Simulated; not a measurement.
# Magnetic order in a calculation of EuPd₂As₂

EuPd₂As₂, monoclinic, space group Cm (No. 8). Collinear spins, PBEsol+U. Red arrows stand for moments up, blue ones for moments down; the arrows' direction in space is only a way to draw them. Other atoms are drawn small. Thin lines mark a cell that repeats in the calculation.

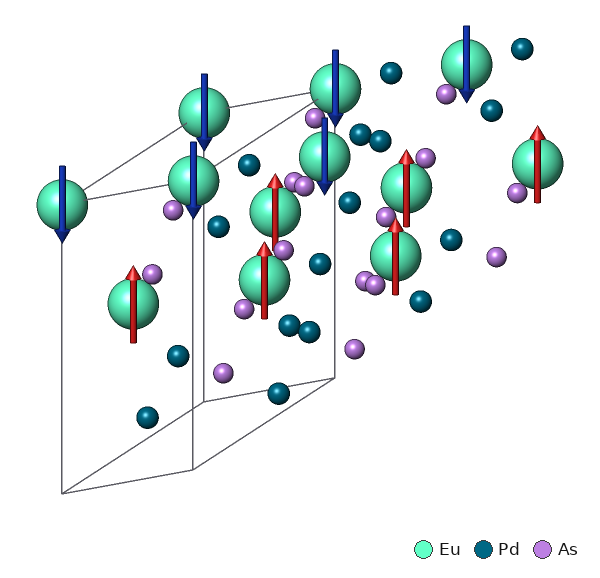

The Eu atoms carry 6.93 μB each, as the program attributes them to the atoms. Counted once each, as many moments point up as down, so the order is antiferromagnetic; the picture shows some atoms more than once. Seen from any one Eu atom, both Eu at 4.40 Å are parallel; both Eu at 4.45 Å are antiparallel; all four Eu at 5.95 Å are antiparallel. One run doesn't tell whether another order has a lower energy.

Measured cost: 2.1 min on 4 threads of Arm Neoverse V2, shared host (SCF, PBEsol+U, spin-polarised, EuAs2Pd2, 10 atoms, k-mesh 5×10×10, cutoff 420 eV).
